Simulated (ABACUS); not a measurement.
Single-point calculation at one volume of an equation of state, with input and output: AlAs (part 1 of 2)

The run: single-point calculation at one volume of an equation of state of AlAs (F-43m, 2 atoms in the cell). Method and program: Kohn-Sham DFT of a periodic cell, PBE, PseudoDojo NC SR 0.4.1 PBE standard, no spin polarisation (ABACUS 3.10.1).

The structure derives from an entry of the Crystallography Open Database. It belongs to a series of runs on one base structure; here: volume scaled by 0.98.

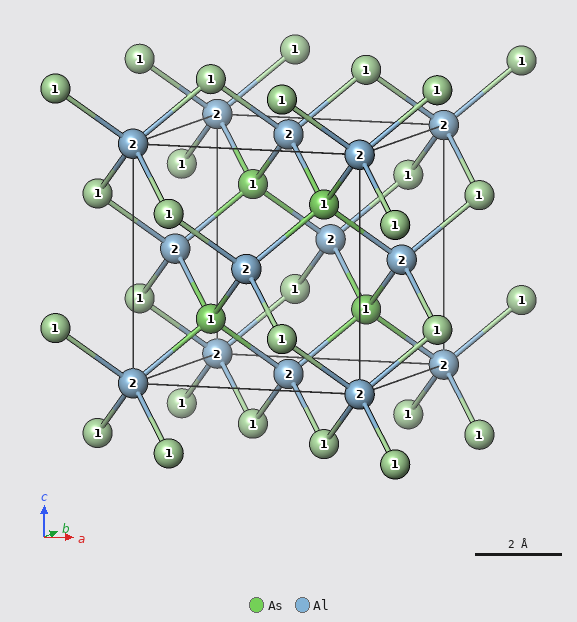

**Figure 1.** The structure as given in the input (ball-and-stick view of the cell 4 times as large as that of the calculation, set on its symmetry axes, seen slightly off an axis; neighbours outside the cell are drawn fainter; atoms are numbered from 1 in the order of the input). Near neighbours in the crystal (not all of them lie inside the picture): As has 4 Al at 2.43 Å; Al has 4 As at 2.43 Å.

**Input**
```
INPUT_PARAMETERS
suffix              AlAs
calculation         scf
basis_type          lcao
pseudo_dir          ./
orbital_dir         ./
symmetry            1
dft_functional      pbe
ecutwfc             100
pseudo_rcut         10
nspin               1
nbands              13
ks_solver           genelpa
smearing_method     fd
smearing_sigma      0.00367493
scf_thr             1e-07
scf_nmax            100
mixing_type         broyden
mixing_beta         0.7
cal_force           1
cal_stress          1
out_mul             1
```

**File STRU**
```
ATOMIC_SPECIES
As 74.9216 As.upf
Al 26.9815 Al.upf

NUMERICAL_ORBITAL
As_confined-atom_7au_1s1p1d.orb
Al_confined-atom_8au_1s1p.orb

LATTICE_CONSTANT
1.8897261246

LATTICE_VECTORS
0.0000000000 2.8114034545 2.8114034545
2.8114034545 0.0000000000 2.8114034545
2.8114034545 2.8114034545 0.0000000000

ATOMIC_POSITIONS
Direct

As
0.0
1
0.7500000000 0.7500000000 0.7500000000 1 1 1

Al
0.0
1
0.0000000000 0.0000000000 0.0000000000 1 1 1
```

**File KPT**
```
K_POINTS
0
Gamma
8 8 8 0 0 0
```

Hardware: 4 threads of Intel Xeon @ 2.80GHz (Skylake/Cascade Lake), 24 GiB of memory available, shared host.

Launch command:
```bash
OMP_NUM_THREADS=1 mpirun -np 4 abacus > log
```

**Log**
```
ABACUS v3.10.1

               Atomic-orbital Based Ab-initio Computation at UStc

 ------------------------------------------------------------------------------------

 READING GENERAL INFORMATION
                           global_out_dir = OUT.AlAs/
                           global_in_card = INPUT
                               pseudo_dir = ./
                              orbital_dir = ./
                                    DSIZE = 4
                                    GSIZE = 1

 READING UNITCELL INFORMATION
                                    ntype = 2
                  lattice constant (Bohr) = 1.88973
              lattice constant (Angstrom) = 1

 READING ATOM TYPE 1
                               atom label = As
                      L=0, number of zeta = 1
                      L=1, number of zeta = 1
                      L=2, number of zeta = 1
             number of atom for this type = 1

 READING ATOM TYPE 2
                               atom label = Al
                      L=0, number of zeta = 1
                      L=1, number of zeta = 1
             number of atom for this type = 1

                        TOTAL ATOM NUMBER = 2
DIRECT COORDINATES
    atom                   x                   y                   z     mag                  vx                  vy                  vz
taud_As1            0.7500000000        0.7500000000        0.7500000000  0.0000        0.0000000000        0.0000000000        0.0000000000
taud_Al1            0.0000000000        0.0000000000        0.0000000000  0.0000        0.0000000000        0.0000000000        0.0000000000

                          Volume (Bohr^3) = 299.914
                             Volume (A^3) = 44.4426

 Lattice vectors: (Cartesian coordinate: in unit of a_0)
                   +0             +2.8114             +2.8114
              +2.8114                  +0             +2.8114
              +2.8114             +2.8114                  +0
 Reciprocal vectors: (Cartesian coordinate: in unit of 2 pi/a_0)
            -0.177847           +0.177847           +0.177847
            +0.177847           -0.177847           +0.177847
            +0.177847           +0.177847           -0.177847
 The esolver type has been set to : ksdft_lcao

                PAO radial cut off (Bohr) = 10

 Read in pseudopotential file is As.upf
                     pseudopotential type = NC
          exchange-correlation functional = PBE
                 nonlocal core correction = 1
                        valence electrons = 15
                                     lmax = 2
                           number of zeta = 3
                     number of projectors = 6
                           L of projector = 0
                           L of projector = 0
                           L of projector = 1
                           L of projector = 1
                           L of projector = 2
                           L of projector = 2
                PAO radial cut off (Bohr) = 10

 Read in pseudopotential file is Al.upf
                     pseudopotential type = NC
          exchange-correlation functional = PBE
                 nonlocal core correction = 1
                        valence electrons = 3
                                     lmax = 2
                           number of zeta = 2
                     number of projectors = 6
                           L of projector = 0
                           L of projector = 0
                           L of projector = 1
                           L of projector = 1
                           L of projector = 2
                           L of projector = 2
     initial pseudo atomic orbital number = 13

 SETUP THE ELECTRONS NUMBER
            electron number of element As = 15
      total electron number of element As = 15
            electron number of element Al = 3
      total electron number of element Al = 3
            AUTOSET number of electrons:  = 18
                           occupied bands = 9
                                   NLOCAL = 13
                                   NBANDS = 13
                                   NBANDS = 13
                                   NLOCAL = 13

%%%%%%%%%%%%%%%%%%%%%%%%%%%%%%%%%%%%%%%%%%%%%%%%%%%%%%%%%%%%%%%%%%%%%%%%%%%%%%%%%%%%%%%%%%%%%%%%%%%%%%%%%%
 Warning: the number of valence electrons in pseudopotential > 5 for As: [Ar] 3d10 4s2 4p3
 Pseudopotentials with additional electrons can yield (more) accurate outcomes, but may be less efficient.
 If you're confident that your chosen pseudopotential is appropriate, you can safely ignore this warning.
%%%%%%%%%%%%%%%%%%%%%%%%%%%%%%%%%%%%%%%%%%%%%%%%%%%%%%%%%%%%%%%%%%%%%%%%%%%%%%%%%%%%%%%%%%%%%%%%%%%%%%%%%%

 SETUP THE PLANE WAVE BASIS
 energy cutoff for charge/potential (unit:Ry) = 400
            fft grid for charge/potential = [ 48, 48, 48 ]
                        fft grid division = [ 4, 4, 4 ]
        big fft grid for charge/potential = [ 12, 12, 12 ]
                                     nbxx = 432
                                     nrxx = 27648

 SETUP PLANE WAVES FOR CHARGE/POTENTIAL
                    number of plane waves = 40533
                         number of sticks = 1555

 PARALLEL PW FOR CHARGE/POTENTIAL
     PROC   COLUMNS(POT)             PW
        1            389          10134
        2            388          10133
        3            389          10134
        4            389          10132
 --------------- sum -------------------
        4           1555          40533
                            number of |g| = 380
                                  max |g| = 36.0577
                                  min |g| = 0.253037

----------- Double Check Mixing Parameters Begin ------------
mixing_type: broyden
mixing_beta: 0.7
mixing_gg0: 1
mixing_gg0_min: 0.1
mixing_ndim: 8
----------- Double Check Mixing Parameters End ------------

 LATTICE VECTORS: (CARTESIAN COORDINATE: IN UNIT OF A0)
                   +0             +2.8114             +2.8114
              +2.8114                  +0             +2.8114
              +2.8114             +2.8114                  +0
                       right hand lattice = 1
                                   NORM_A = 3.97592
                                   NORM_B = 3.97592
                                   NORM_C = 3.97592
                           ALPHA (DEGREE) = 60
                           BETA  (DEGREE) = 60
                           GAMMA (DEGREE) = 60

 The lattice vectors have been changed (STRU_SIMPLE.cif)

(for optimal symmetric configuration:)
                             BRAVAIS TYPE = 3
                     BRAVAIS LATTICE NAME = 03. Cubic F (face-centered)
                                    ibrav = 3
                                    IBRAV = 3
                                  BRAVAIS = FACE CENTERED CUBIC
                       LATTICE CONSTANT A = 5.62281
Original cell was already a primitive cell.
                        ROTATION MATRICES = 48
              PURE POINT GROUP OPERATIONS = 24
                   SPACE GROUP OPERATIONS = 24
                                       C2 = 3
                                       C3 = 8
                                       C4 = 0
                                       C6 = 0
                                       S1 = 6
                                       S3 = 0
                                       S4 = 6
                                       S6 = 0
                              POINT GROUP = T_d
                                       C2 = 3
                                       C3 = 8
                                       C4 = 0
                                       C6 = 0
                                       S1 = 6
                                       S3 = 0
                                       S4 = 6
                                       S6 = 0
               POINT GROUP IN SPACE GROUP = T_d

 SETUP K-POINTS
                                    nspin = 1
                   Input type of k points = Monkhorst-Pack(Gamma)
                                   nkstot = 512
                       right hand lattice = 1
(for reciprocal lattice: )
                             BRAVAIS TYPE = 2
                     BRAVAIS LATTICE NAME = 02. Cubic I (body-centered)
                                    ibrav = 2
                       right hand lattice = 1
(for k-lattice: )
                             BRAVAIS TYPE = 2
                     BRAVAIS LATTICE NAME = 02. Cubic I (body-centered)
                                    ibrav = 2
                       right hand lattice = 1
                        ROTATION MATRICES = 48
                               nkstot_ibz = 29
K-POINTS REDUCTION ACCORDING TO SYMMETRY
     IBZ    DIRECT_X    DIRECT_Y    DIRECT_Z  WEIGHT  ibz2bz
       1  0.00000000  0.00000000  0.00000000  0.0020       0
       2  0.12500000  0.12500000  0.12500000  0.0156       1
       3  0.25000000  0.25000000  0.25000000  0.0156       2
       4  0.37500000  0.37500000  0.37500000  0.0156       3
       5  0.50000000  0.50000000  0.50000000  0.0078       4
       6  0.12500000  0.12500000  0.00000000  0.0117       9
       7  0.25000000  0.25000000  0.12500000  0.0469      10
       8  0.37500000  0.37500000  0.25000000  0.0469      11
       9  0.50000000  0.50000000  0.37500000  0.0469      12
      10  0.50000000  0.37500000  0.37500000  0.0469      13
      11  0.37500000  0.25000000  0.25000000  0.0469      14
      12  0.12500000  0.12500000  0.25000000  0.0234      15
      13  0.25000000  0.25000000  0.00000000  0.0117      18
      14  0.37500000  0.37500000  0.12500000  0.0469      19
      15  0.50000000  0.50000000  0.25000000  0.0469      20
      16 -0.37500000  0.37500000  0.37500000  0.0469      21
      17  0.50000000  0.25000000  0.25000000  0.0234      22
      18  0.37500000  0.37500000  0.00000000  0.0117      27
      19  0.50000000  0.50000000  0.12500000  0.0469      28
      20 -0.25000000  0.37500000  0.37500000  0.0234      29
      21  0.50000000  0.50000000  0.00000000  0.0059      36
      22  0.37500000  0.25000000  0.12500000  0.0469      83
      23  0.50000000  0.37500000  0.25000000  0.0938      84
      24  0.50000000  0.37500000 -0.37500000  0.0469      85
      25  0.50000000  0.37500000  0.12500000  0.0469      92
      26  0.50000000  0.37500000 -0.25000000  0.0938      93
      27 -0.37500000  0.37500000  0.25000000  0.0469      94
      28 -0.12500000  0.50000000  0.37500000  0.0234     101
      29  0.50000000  0.25000000 -0.25000000  0.0117     166

                               nkstot now = 29
[... K-POINTS DIRECT COORDINATES: 29 rows ...]

           k-point number in this process = 29
       minimum distributed K point number = 29
[... stars of the k points ...]

[... K-POINTS CARTESIAN COORDINATES: 29 rows ...]

[... K-POINTS DIRECT COORDINATES: 29 rows ...]

 SETUP PLANE WAVES FOR WAVE FUNCTIONS
     energy cutoff for wavefunc (unit:Ry) = 100
              fft grid for wave functions = [ 48, 48, 48 ]
                    number of plane waves = 6375
                         number of sticks = 451

 PARALLEL PW FOR WAVE FUNCTIONS
     PROC   COLUMNS(POT)             PW
        1            112           1593
        2            113           1594
        3            113           1594
        4            113           1594
 --------------- sum -------------------
        4            451           6375

 SET NONLOCAL PSEUDOPOTENTIAL PROJECTORS
 SET NONLOCAL PSEUDOPOTENTIAL PROJECTORS
 max number of nonlocal projetors among all species is 6

 -------------------------------------------
 SELF-CONSISTENT
 -------------------------------------------
```
